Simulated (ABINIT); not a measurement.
# Quasiparticle gap of Al2O3 (R-3) in ABINIT, part 2 of 3

How does a plane-wave GW calculation on Al2O3 (R-3) run from the first input to the gap?

ABINIT 10.8.3; LDA and many-body steps on it, plane waves. Known limits of the many-body steps: not at the basis limit; coarse k mesh.

So far. Step 2 (Ground state): The gap is indirect, with the least direct gap 0.017 eV higher.

### 3. Bands along the symmetry lines

Level of this step: DFT, LDA, plane waves, norm-conserving pseudopotentials (ABINIT).

Levels along a band path, at the cheap level, show where the edges lie and whether the meshes to come will hold them.

run.abi

```
acell 3*1.0 Angstrom
rprim 
  2.398800013908 1.384947833785 4.462708699993
  -2.398800013908 1.384947833785 4.462708699993
  0.000000000000 -2.769895667501 4.462708700014
ntypat 2
znucl 13 8
natom 10
typat 1 1 1 1 2 2 2 2 2 2
xred 
  0.000000000000 0.000000000000 0.000000000000
  0.500000000000 0.500000000000 0.500000000000
  0.693198150000 0.693198150000 0.693198150000
  0.306801850000 0.306801850000 0.306801850000
  0.396037710000 0.107972520000 0.720361470000
  0.892027480000 0.279638530000 0.603962290000
  0.279638530000 0.603962290000 0.892027480000
  0.720361470000 0.396037710000 0.107972520000
  0.107972520000 0.720361470000 0.396037710000
  0.603962290000 0.892027480000 0.279638530000
pp_dirpath "pseudos"
pseudos "Al.upf, O.upf"
ecut 36
iscf -2
irdden 1
kptopt 0
nkpt 31
kpt 
  0.00000000 0.00000000 0.00000000
  -0.12500000 -0.12500000 -0.12500000
  -0.25000000 -0.25000000 -0.25000000
  -0.37500000 -0.37500000 -0.37500000
  -0.50000000 -0.50000000 -0.50000000
  -0.43271827 -0.56728173 -0.50000000
  -0.36543655 -0.63456345 -0.50000000
  -0.29815482 -0.70184518 -0.50000000
  -0.23087309 -0.76912691 -0.50000000
  0.23087309 -0.50000000 -0.23087309
  0.17315482 -0.50000000 -0.17315482
  0.11543655 -0.50000000 -0.11543655
  0.05771827 -0.50000000 -0.05771827
  0.00000000 -0.50000000 0.00000000
  0.00000000 -0.37500000 0.00000000
  0.00000000 -0.25000000 0.00000000
  0.00000000 -0.12500000 0.00000000
  0.00000000 0.00000000 0.00000000
  0.09135914 -0.09135914 0.00000000
  0.18271828 -0.18271828 0.00000000
  0.27407741 -0.27407741 0.00000000
  0.36543655 -0.36543655 -0.00000000
  0.00000000 -0.63456345 -0.36543655
  0.00000000 -0.60092259 -0.39907741
  0.00000000 -0.56728172 -0.43271828
  0.00000000 -0.53364086 -0.46635914
  0.00000000 -0.50000000 -0.50000000
  0.00000000 -0.37500000 -0.37500000
  0.00000000 -0.25000000 -0.25000000
  0.00000000 -0.12500000 -0.12500000
  0.00000000 0.00000000 0.00000000
istwfk *1
nband 38
nbdbuf 9
tolwfr 1e-07
nstep 50
prtwf 0
prtvol 0
indata_prefix "in"
outdata_prefix "out"
tmpdata_prefix "tmp"
```

The run is started by

```bash
$ OMP_NUM_THREADS=1 mpirun -n 8 abinit run.abi > log
```

Numbers of over 12 decimals in the logs are rounded to 6 here.

Output:

```text
.Version 10.8.3 of ABINIT. v10.8.2 released Aug 2026.

 Symmetries : space group R-3 (#148); Bravais hR (rhombohedral)
[... echo of the input left out ...]
== DATASET  1 ==================================================================
-   mpi_nproc: 8, omp_nthreads: 1 (-1 if OMP is not activated)

--- !DatasetInfo
iteration_state: {dtset: 1, }
dimensions: {natom: 10, nkpt: 31, mband: 38, nsppol: 1, nspinor: 1, nspden: 1, mpw: 6226, }
cutoff_energies: {ecut:  36.0, pawecutdg:  -1.0, }
electrons: {nelect:   4.80000000E+01, charge:   0.00000000E+00, occopt:   1.00000000E+00, tsmear:   1.00000000E-02, }

 Real(R)+Recip(G) space primitive vectors, cartesian coordinates (Bohr,Bohr^-1):
 R(1)=  4.5330751  2.6171721  8.4332972  G(1)=  0.1103004  0.0636820  0.0395259
 R(2)= -4.5330751  2.6171721  8.4332972  G(2)= -0.1103004  0.0636820  0.0395259
 R(3)=  0.0000000 -5.2343442  8.4332972  G(3)=  0.0000000 -0.1273639  0.0395259
 Unit cell volume ucvol=  6.0030761E+02 bohr^3
 Angles (23,13,12)=  5.43490362E+01  5.43490362E+01  5.43490362E+01 degrees

 getcut: wavevector=  0.0000  0.0000  0.0000  ngfft=  54  54  54
         ecut(hartree)=     36.000   => boxcut(ratio)=   2.01448

--- Pseudopotential description ------------------------------------------------
- Al Generated using ONCVPSP code by D. R. Hamann
- 13.00000   3.00000  180309                  znucl, zion, pspdat
12 -1012 2 -1 1854                            pspcod,pspxc,lmax,lloc,mmax
     nproj     2     2     2
  pspatm : epsatm=    0.57439143
         --- l  ekb(1:nproj) -->
             0    5.725870    0.726131
             1    6.190420    0.914022
             2   -4.229503   -0.925599
 pspatm: atomic psp has been read  and splines computed

- O Generated using ONCVPSP code by D. R. Hamann
-  8.00000   6.00000  201201                  znucl, zion, pspdat
12 -1012 2 -1 926                             pspcod,pspxc,lmax,lloc,mmax
     nproj     2     2     1
  pspatm : epsatm=    6.27558587
         --- l  ekb(1:nproj) -->
[...]
2   -1.033686
 pspatm: atomic psp has been read  and splines computed

--------------------------------------------------------------------------------

================================================================================
 prteigrs : about to open file out_EIG
 Non-SCF case, kpt    1 (  0.00000  0.00000  0.00000), residuals and eigenvalues=
  1.01E-08  2.14E-08  1.68E-08  5.32E-08  1.40E-08  8.60E-08  3.79E-08  1.72E-08
  2.21E-08  4.50E-08  2.75E-08  3.75E-08  7.08E-08  6.13E-08  3.58E-08  5.63E-08
  8.25E-08  2.36E-08  4.79E-08  8.03E-08  9.01E-08  7.88E-08  3.30E-08  9.00E-08
[...]
3.08E-06  4.06E-05  6.34E-05  1.74E-05  1.05E-04  8.97E-06
 -5.2069E-01 -4.2925E-01 -4.1595E-01 -4.1595E-01 -4.1542E-01 -4.1542E-01
 -6.9847E-02 -2.8606E-02 -1.3224E-02 -1.3224E-02 -2.4338E-03  9.7578E-03
[...]
--- !ResultsGS
iteration_state: {dtset: 1, }
comment   : Summary of ground state results
lattice_vectors:
- [  4.5330751,   2.6171721,   8.4332972, ]
- [ -4.5330751,   2.6171721,   8.4332972, ]
- [  0.0000000,  -5.2343442,   8.4332972, ]
lattice_lengths: [   9.92567,    9.92567,    9.92567, ]
lattice_angles: [ 54.349,  54.349,  54.349, ] # degrees, (23, 13, 12)
lattice_volume:   6.0030761E+02
convergence: {deltae:  0.000E+00, res2:  0.000E+00, residm:  9.984E-08, diffor:  0.000E+00, }
etotal    :  -1.09171284E+02
entropy   :   0.00000000E+00
fermie    :   1.75346571E-01
cartesian_stress_tensor: null
pressure_GPa: null
xred      :
- [  0.0000E+00,   0.0000E+00,   0.0000E+00, Al]
- [  5.0000E-01,   5.0000E-01,   5.0000E-01, Al]
- [  6.9320E-01,   6.9320E-01,   6.9320E-01, Al]
- [  3.0680E-01,   3.0680E-01,   3.0680E-01, Al]
- [  3.9604E-01,   1.0797E-01,   7.2036E-01,  O]
- [  8.9203E-01,   2.7964E-01,   6.0396E-01,  O]
- [  2.7964E-01,   6.0396E-01,   8.9203E-01,  O]
- [  7.2036E-01,   3.9604E-01,   1.0797E-01,  O]
- [  1.0797E-01,   7.2036E-01,   3.9604E-01,  O]
- [  6.0396E-01,   8.9203E-01,   2.7964E-01,  O]
cartesian_forces: null
force_length_stats: {min: null, max: null, mean: null, }

 Integrated electronic density in atomic spheres:
 ------------------------------------------------
 Atom  Sphere_radius  Integrated_density
[...]
================================================================================

 ----iterations are completed or convergence reached----

 Mean square residual over all n,k,spin=   48.741E-09; max=  99.841E-09
 reduced coordinates (array xred) for   10 atoms
[...]
0.107972520000      0.720361470000      0.396037710000
       0.603962290000      0.892027480000      0.279638530000

 cartesian coordinates (angstrom) at end:
    1      0.000000     0.000000     0.000000
    2      0.000000     3.45e-11     6.694063
    3      0.000000     4.783e-11     9.280624
[...]
9     -1.468999     0.050216     5.464014
   10     -0.691011     1.297298     7.924112
 length scales=  1.889726125908  1.889726125908  1.889726125908 bohr
              =  1.000000000000  1.000000000000  1.000000000000 angstroms
 prteigrs : about to open file out_EIG
 Eigenvalues (hartree) for nkpt=  31  k points:
 kpt#   1, nband= 38, wtk=  1.00000, kpt=  0.0000  0.0000  0.0000 (reduced coord)
[...]
kpt#   2, nband= 38, wtk=  1.00000, kpt= -0.1250 -0.1250 -0.1250 (reduced coord)
[...]
kpt#   3, nband= 38, wtk=  1.00000, kpt= -0.2500 -0.2500 -0.2500 (reduced coord)
[...]
kpt#  30, nband= 38, wtk=  1.00000, kpt=  0.0000 -0.1250 -0.1250 (reduced coord)
[...]
0.64770    0.65608    0.67180    0.68415    0.70578    0.71190
 kpt#  31, nband= 38, wtk=  1.00000, kpt=  0.0000  0.0000  0.0000 (reduced coord)
[...]
0.12388    0.13893    0.13893    0.14704    0.14704    0.17363    0.17472    0.17472
   0.39686    0.50148    0.56696    0.59884    0.59971    0.59971    0.62216    0.63792
   0.63792    0.65068    0.68101    0.69675    0.69908    0.70291

== END DATASET(S) ==============================================================
================================================================================

 -outvars: echo values of variables after computation  --------
            nband          38
             nkpt          31
          spgroup         148
 [... the other variables as echoed above ...]

 Calculation completed.
```

Elapsed: 25 s, on 8 MPI ranks of Arm Neoverse V2, shared host; peak memory 0.68 GiB; 3.3 min of CPU time.

This step gave:

- gap: 6.023 eV
- k of the valence top: 0.0914, -0.0914, 0
- k of the conduction bottom: 0, 0, 0
- least direct gap: 6.045 eV

The gap is 6.023 eV, −0.005 eV from the run before at this level.

The electronic bands at the labelled points (eV, zero at the top of the highest filled band):

```tsv
point	band 21	band 22	band 23	band 24	band 25	band 26	band 27	band 28
Γ	-0.78	-0.05	-0.02	-0.02	6.02	8.87	10.65	11.52
T	-0.81	-0.81	-0.07	-0.07	8.20	8.24	10.33	11.30
H2	-0.86	-0.79	-0.52	-0.30	9.04	9.32	9.69	10.10
jump to H0	-0.86	-0.79	-0.52	-0.30	9.04	9.32	9.69	10.10
L	-1.00	-0.89	-0.23	-0.22	8.99	9.12	9.34	9.52
Γ	-0.78	-0.05	-0.02	-0.02	6.02	8.87	10.65	11.52
S0	-0.86	-0.72	-0.44	-0.31	8.81	9.32	9.59	9.99
jump to S2	-0.86	-0.72	-0.44	-0.31	8.81	9.32	9.59	9.99
F	-0.89	-0.77	-0.44	-0.39	9.18	9.19	9.82	10.22
Γ	-0.78	-0.05	-0.02	-0.02	6.02	8.87	10.65	11.52
```

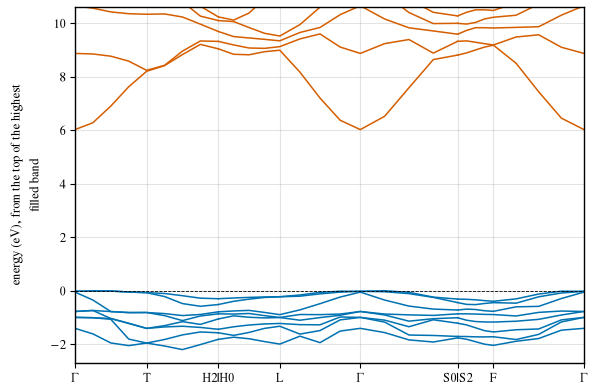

Electronic bands along the path; lines of filled and empty bands in two colours.

### 4. Empty states on the mesh, 2×2×2 mesh, 179 bands

The sums over transitions need many empty states on a uniform mesh; this step solves for them.

run.abi

```
acell 3*1.0 Angstrom
rprim 
  2.398800013908 1.384947833785 4.462708699993
  -2.398800013908 1.384947833785 4.462708699993
  0.000000000000 -2.769895667501 4.462708700014
ntypat 2
znucl 13 8
natom 10
typat 1 1 1 1 2 2 2 2 2 2
xred 
  0.000000000000 0.000000000000 0.000000000000
  0.500000000000 0.500000000000 0.500000000000
  0.693198150000 0.693198150000 0.693198150000
  0.306801850000 0.306801850000 0.306801850000
  0.396037710000 0.107972520000 0.720361470000
  0.892027480000 0.279638530000 0.603962290000
  0.279638530000 0.603962290000 0.892027480000
  0.720361470000 0.396037710000 0.107972520000
  0.107972520000 0.720361470000 0.396037710000
  0.603962290000 0.892027480000 0.279638530000
pp_dirpath "pseudos"
pseudos "Al.upf, O.upf"
ecut 36
ngkpt 2 2 2
nshiftk 1
shiftk 0 0 0
kptopt 1
chksymbreak 0
iscf -2
irdden 1
istwfk *1
nband 179
nbdbuf 16
tolwfr 1e-09
nstep 60
prtvol 0
indata_prefix "in"
outdata_prefix "out"
tmpdata_prefix "tmp"
```

The run is started by

```bash
$ OMP_NUM_THREADS=2 mpirun -n 4 abinit run.abi > log
```

Output:

```text
.Version 10.8.3 of ABINIT. v10.8.2 released Aug 2026.

 Symmetries : space group R-3 (#148); Bravais hR (rhombohedral)
[... echo of the input left out ...]
== DATASET  1 ==================================================================
-   mpi_nproc: 4, omp_nthreads: 2 (-1 if OMP is not activated)

--- !DatasetInfo
iteration_state: {dtset: 1, }
dimensions: {natom: 10, nkpt: 4, mband: 179, nsppol: 1, nspinor: 1, nspden: 1, mpw: 6226, }
cutoff_energies: {ecut:  36.0, pawecutdg:  -1.0, }
electrons: {nelect:   4.80000000E+01, charge:   0.00000000E+00, occopt:   1.00000000E+00, tsmear:   1.00000000E-02, }

 Real(R)+Recip(G) space primitive vectors, cartesian coordinates (Bohr,Bohr^-1):
 R(1)=  4.5330751  2.6171721  8.4332972  G(1)=  0.1103004  0.0636820  0.0395259
 R(2)= -4.5330751  2.6171721  8.4332972  G(2)= -0.1103004  0.0636820  0.0395259
 R(3)=  0.0000000 -5.2343442  8.4332972  G(3)=  0.0000000 -0.1273639  0.0395259
 Unit cell volume ucvol=  6.0030761E+02 bohr^3
 Angles (23,13,12)=  5.43490362E+01  5.43490362E+01  5.43490362E+01 degrees

 getcut: wavevector=  0.0000  0.0000  0.0000  ngfft=  54  54  54
         ecut(hartree)=     36.000   => boxcut(ratio)=   2.01448

--- Pseudopotential description ------------------------------------------------
- Al Generated using ONCVPSP code by D. R. Hamann
- 13.00000   3.00000  180309                  znucl, zion, pspdat
12 -1012 2 -1 1854                            pspcod,pspxc,lmax,lloc,mmax
     nproj     2     2     2
  pspatm : epsatm=    0.57439143
         --- l  ekb(1:nproj) -->
             0    5.725870    0.726131
             1    6.190420    0.914022
             2   -4.229503   -0.925599
 pspatm: atomic psp has been read  and splines computed

- O Generated using ONCVPSP code by D. R. Hamann
-  8.00000   6.00000  201201                  znucl, zion, pspdat
12 -1012 2 -1 926                             pspcod,pspxc,lmax,lloc,mmax
     nproj     2     2     1
  pspatm : epsatm=    6.27558587
         --- l  ekb(1:nproj) -->
[...]
2   -1.033686
 pspatm: atomic psp has been read  and splines computed

--------------------------------------------------------------------------------

================================================================================
 prteigrs : about to open file out_EIG
 Non-SCF case, kpt    1 (  0.00000  0.00000  0.00000), residuals and eigenvalues=
  1.31E-10  2.13E-10  2.07E-10  8.47E-10  2.04E-10  5.19E-10  2.11E-10  1.61E-10
  1.91E-10  1.59E-10  1.49E-10  1.67E-10  9.97E-10  1.86E-10  2.44E-10  9.95E-11
  1.07E-10  1.36E-10  1.74E-10  8.71E-11  1.73E-10  8.43E-11  2.18E-10  7.67E-10
[...]
-5.2069E-01 -4.2925E-01 -4.1595E-01 -4.1595E-01 -4.1542E-01 -4.1542E-01
 -6.9847E-02 -2.8606E-02 -1.3224E-02 -1.3224E-02 -2.4338E-03  9.7578E-03
  9.7578E-03  6.1241E-02  7.1382E-02  1.2388E-01  1.2388E-01  1.3893E-01
[...]
2.7373E+00  2.7668E+00  2.7732E+00  2.7732E+00  2.7832E+00  2.8287E+00
  2.8287E+00  2.8411E+00  2.8765E+00  2.8809E+00  2.8809E+00  2.9158E+00
  2.9160E+00  2.9329E+00  2.9445E+00  2.9455E+00  2.9498E+00
 prteigrs : prtvol=0 or 1, do not print more k-points.

--- !ResultsGS
iteration_state: {dtset: 1, }
comment   : Summary of ground state results
lattice_vectors:
- [  4.5330751,   2.6171721,   8.4332972, ]
- [ -4.5330751,   2.6171721,   8.4332972, ]
- [  0.0000000,  -5.2343442,   8.4332972, ]
lattice_lengths: [   9.92567,    9.92567,    9.92567, ]
lattice_angles: [ 54.349,  54.349,  54.349, ] # degrees, (23, 13, 12)
lattice_volume:   6.0030761E+02
convergence: {deltae:  0.000E+00, res2:  0.000E+00, residm:  9.981E-10, diffor:  0.000E+00, }
etotal    :  -1.09171284E+02
entropy   :   0.00000000E+00
fermie    :   1.75346571E-01
cartesian_stress_tensor: null
pressure_GPa: null
xred      :
- [  0.0000E+00,   0.0000E+00,   0.0000E+00, Al]
- [  5.0000E-01,   5.0000E-01,   5.0000E-01, Al]
- [  6.9320E-01,   6.9320E-01,   6.9320E-01, Al]
- [  3.0680E-01,   3.0680E-01,   3.0680E-01, Al]
- [  3.9604E-01,   1.0797E-01,   7.2036E-01,  O]
- [  8.9203E-01,   2.7964E-01,   6.0396E-01,  O]
- [  2.7964E-01,   6.0396E-01,   8.9203E-01,  O]
- [  7.2036E-01,   3.9604E-01,   1.0797E-01,  O]
- [  1.0797E-01,   7.2036E-01,   3.9604E-01,  O]
- [  6.0396E-01,   8.9203E-01,   2.7964E-01,  O]
cartesian_forces: null
force_length_stats: {min: null, max: null, mean: null, }

 Integrated electronic density in atomic spheres:
 ------------------------------------------------
 Atom  Sphere_radius  Integrated_density
[...]
================================================================================

 ----iterations are completed or convergence reached----

 Mean square residual over all n,k,spin=   39.230E-11; max=  99.811E-11
 reduced coordinates (array xred) for   10 atoms
[...]
0.603962290000      0.892027480000      0.279638530000

 cartesian coordinates (angstrom) at end:
    1      0.000000     0.000000     0.000000
    2      0.000000     3.45e-11     6.694063
    3      0.000000     4.783e-11     9.280624
[...]
9     -1.468999     0.050216     5.464014
   10     -0.691011     1.297298     7.924112
 length scales=  1.889726125908  1.889726125908  1.889726125908 bohr
              =  1.000000000000  1.000000000000  1.000000000000 angstroms
 prteigrs : about to open file out_EIG
 Eigenvalues (hartree) for nkpt=   4  k points:
 kpt#   1, nband=179, wtk=  0.12500, kpt=  0.0000  0.0000  0.0000 (reduced coord)
[...]
2.71136    2.73730    2.73730    2.76679    2.77316    2.77316    2.78324    2.82871
   2.82871    2.84113    2.87649    2.88087    2.88089    2.91575    2.91604    2.93294
   2.94455    2.94554    2.94979
 prteigrs : prtvol=0 or 1, do not print more k-points.

== END DATASET(S) ==============================================================
================================================================================

 -outvars: echo values of variables after computation  --------
            nband         179
             nkpt           4
          spgroup         148
 [... the other variables as echoed above ...]

 Calculation completed.
```

Run time: 36 s. Hardware: 4 MPI ranks; peak memory 0.42 GiB; 3.6 min of CPU time.

This step gave:

```yaml
gap: 6.045 eV
k_of_the_valence_top: 0, 0, 0
k_of_the_conduction_bottom: 0, 0, 0
least_direct_gap: 6.045 eV
k_points_computed: 4
lowest_point_of_the_top_converged_band_above_the_valence_top: 69.0786 eV
```

On this mesh the gap is 6.045 eV.

### 5. Screening, 2×2×2 mesh, 163 bands, screening to 106.1 eV

The RPA dielectric matrix is built and inverted for each q.

This step: RPA screening on LDA, plane waves, norm-conserving pseudopotentials.

run.abi: that of step 4 with these lines changed.

```diff
@@ -28,10 +28,11 @@
 chksymbreak 0
-iscf -2
-irdden 1
 istwfk *1
-nband 179
-nbdbuf 16
-tolwfr 1e-09
-nstep 60
-prtvol 0
+occopt 1
+irdwfk 1
+optdriver 3
+nband 163
+ecuteps 3.9
+inclvkb 2
+awtr 1
+symchi 1
 indata_prefix "in"
```

The run is started by

```bash
$ OMP_NUM_THREADS=1 mpirun -n 8 abinit run.abi > log
```

Output:

```text
.Version 10.8.3 of ABINIT. v10.8.2 released Aug 2026.

 Symmetries : space group R-3 (#148); Bravais hR (rhombohedral)
[... echo of the input left out ...]
== DATASET  1 ==================================================================
-   mpi_nproc: 8, omp_nthreads: 1 (-1 if OMP is not activated)

--- !DatasetInfo
iteration_state: {dtset: 1, }
dimensions: {natom: 10, nkpt: 4, mband: 163, nsppol: 1, nspinor: 1, nspden: 1, mpw: 6226, }
cutoff_energies: {ecut:  36.0, pawecutdg:  -1.0, }
electrons: {nelect:   4.80000000E+01, charge:   0.00000000E+00, occopt:   1.00000000E+00, tsmear:   1.00000000E-02, }

 SCREENING: Calculation of the susceptibility and dielectric matrices

 Based on a program developped by R.W. Godby, V. Olevano, G. Onida, and L. Reining.
 Incorporated in ABINIT by V. Olevano, G.-M. Rignanese, and M. Torrent.
.Using double precision arithmetic ; gwpc =  8

[... cell and pseudopotentials left out ...]
--------------------------------------------------------------------------------

 ==== K-mesh for the wavefunctions ====
 Number of points in the irreducible wedge :     4
[... list of points left out ...]
 Together with  6 symmetry operations and time-reversal symmetry
 yields     8 points in the full Brillouin Zone.

 ==== Q-mesh for the screening function ====
 Number of points in the irreducible wedge :     4
[... list of points left out ...]
 Together with  6 symmetry operations and time-reversal symmetry
 yields     8 points in the full Brillouin Zone.

 setmesh: FFT mesh size selected  =    36x   36x   36
          total number of points  =        46656

 vcoul_init : cutoff-mode = AUXILIARY_FUNCTION
 q-points for optical limit:   1
     1)      0.000010    0.000020    0.000030

- screening: taking advantage of time-reversal symmetry
- Maximum band index for partially occupied states nbvw = 24
- Remaining bands to be divided among processors   nbcw = 139
- Number of bands treated by each node ~17

 Number of electrons calculated from density =   48.0000; Expected =   48.0000
 average of density, n =  0.079959
 r_s =    1.4400
 omega_plasma =   27.2765 [eV]

 calculating chi0 at frequencies [eV] :
  1    0.000000E+00    0.000000E+00
  2    0.000000E+00    2.727654E+01

--------------------------------------------------------------------------------
  q-point number  1        q = ( 0.000000, 0.000000, 0.000000) [r.l.u.]
--------------------------------------------------------------------------------
[... chi0 elements left out ...]
 For q-point:  0.000010 0.000020 0.000030
  dielectric constant =   3.0594
  dielectric constant without local fields =   3.2924

  Average fulfillment of the sum rule on Im[epsilon] for q-point    1 :     65.36  [%]
[... wings left out ...]
  q-point number  2        q = ( 0.500000, 0.000000, 0.000000) [r.l.u.]
--------------------------------------------------------------------------------
[... chi0 elements left out ...]
  Average fulfillment of the sum rule on Im[epsilon] for q-point    2 :     70.22  [%]

 [... 2 further q-points ...]
```

Elapsed: 25 s, on 8 MPI ranks; peak memory 2.1 GiB; 3.3 min of CPU time.

Numbers from this step:

```yaml
eps_infinity_with_local_fields_on_this_mesh_along_the_program_s_q_direction: 3.059
the_same_without_local_fields: 3.292
plasma_frequency: 27.28 eV
plane_waves_in_the_screening_matrix: 211
```

Local fields lower ε∞ by 7 %. On a Γ-centred mesh this coarse the value itself is usually too large, while a short band sum pulls it down.

(Continued in part 3 of 3.)

[Paths, hosts, dates, memory and timing lines, banners, echoed tables and standing remarks are left out of the program output.]

[Logs are printed without paths, hosts, clocks, repeated set-up lines and the standing remarks that a program may print on its own settings, such as how far it seeks lower states.]

[Runs of the session that timed out or met a known fault of the program may be left out.]

[Hosts, paths, dates, database ids (printed as entryN), source tags and the programs' standing remarks are cut or masked in the printed files.]

[G0W0 gaps are taken among the corrected bands and points alone; a level outside them can change the order at an edge.]

[Where the unnamed code stands beside ABINIT at settings called matched, ABINIT's density can come from a denser mesh and the files from another edition; pairs whose starting gaps differed by over 0.03 eV were left out, so agreement reads better than it is.]
